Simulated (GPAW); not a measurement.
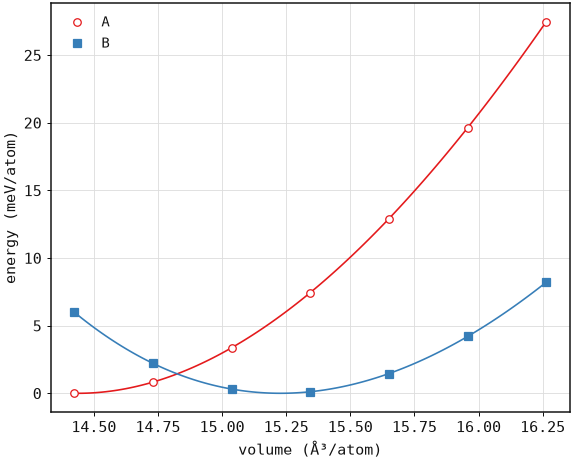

The figure compares two calculations of the energy against volume, each curve from its own zero. The first is for Li₂S, space group Fm-3m (No. 225).

The cell holds 3 atoms.

Calculation (GPAW 26.7.0): PAW DFT in plane waves, on a grid or in atomic orbitals, no spin polarisation; energies at scaled volumes of the given cell, shape and fractions fixed, counted from the fit's minimum, third-order Birch-Murnaghan fit. Level: LDA.

- k mesh: 7×7×7
- occupations: Fermi–Dirac
- smearing width: 0.05 eV
- potentials: PAW data sets made by gpaw setup for the functional
- wave cutoff: 800 eV
- program settings: basis pw

In the second, the level changes from LDA to WC.

**Which of A and B is the second calculation, and what did the change do?**

B. The equilibrium volume rises from 14.44 to 15.23 Å³/atom (+5.5 %) and the bulk modulus falls from 46.4 to 41.5 GPa (−11 %).

For LDA, limits of the calculation: the fit and the printed pressures don't fully agree, or the minimum lies near the end of the range.

V0 and the bulk modulus come from third-order Birch–Murnaghan fits.

Wall times with 3 atoms in the input: LDA equation of state, 94 s; WC equation of state, 1.7 min. They ran on one thread of Intel Xeon at 2.8 GHz (Skylake/Cascade Lake). Each time covers all that its run computed. The hosts were shared, so the times are rough.
